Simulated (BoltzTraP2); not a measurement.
# MoTe₂: Seebeck coefficient across the gap

MoTe₂ in the hexagonal space group P6₃/mmc, with a = 3.518 Å and c = 13.974 Å. Bands from the unnamed code with r²SCAN, interpolated and summed by BoltzTraP2 with a constant relaxation time.

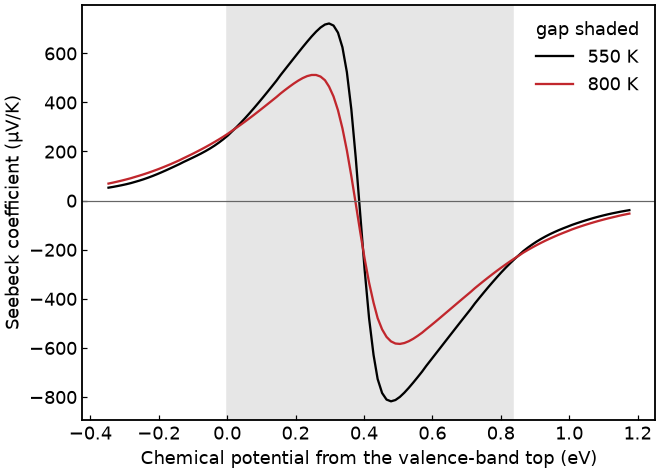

At 550 K S reaches 722 µV/K on the hole side of the gap and −818 µV/K on the electron side. It passes through zero at 0.39 eV, where the parts of holes and electrons cancel, close to the middle of the gap. The rule of Goldsmid and Sharp, E_g ≈ 2e|S|T at the largest |S|, gives 0.90 eV; the gap of these bands is 0.84 eV. r²SCAN tends to make gaps too small, and the peaks with them. Spin–orbit coupling is left out; it would split the bands at the edges, which can change the curves for holes most.

Unless a measurement is named, the values are calculated.

Wall times in the study that this comes from, which may hold more runs than are used here (r2SCAN, Te2Mo, 6 atoms), all on 4 threads of Arm Neoverse V2, shared host:

| program | run | k-mesh | cutoff | dense mesh | wall time |
| --- | --- | --- | --- | --- | --- |
| unnamed code | SCF | 9×9×2 | 500 eV | – | 6.4 s |
| unnamed code | SCF, dense-mesh levels and bands, from a saved state | 9×9×2 | 500 eV | 18×18×4 | 24 s |
| BoltzTraP2 | BoltzTraP2 interpolation and integration | – | – | 18×18×4 | 4.8 s |
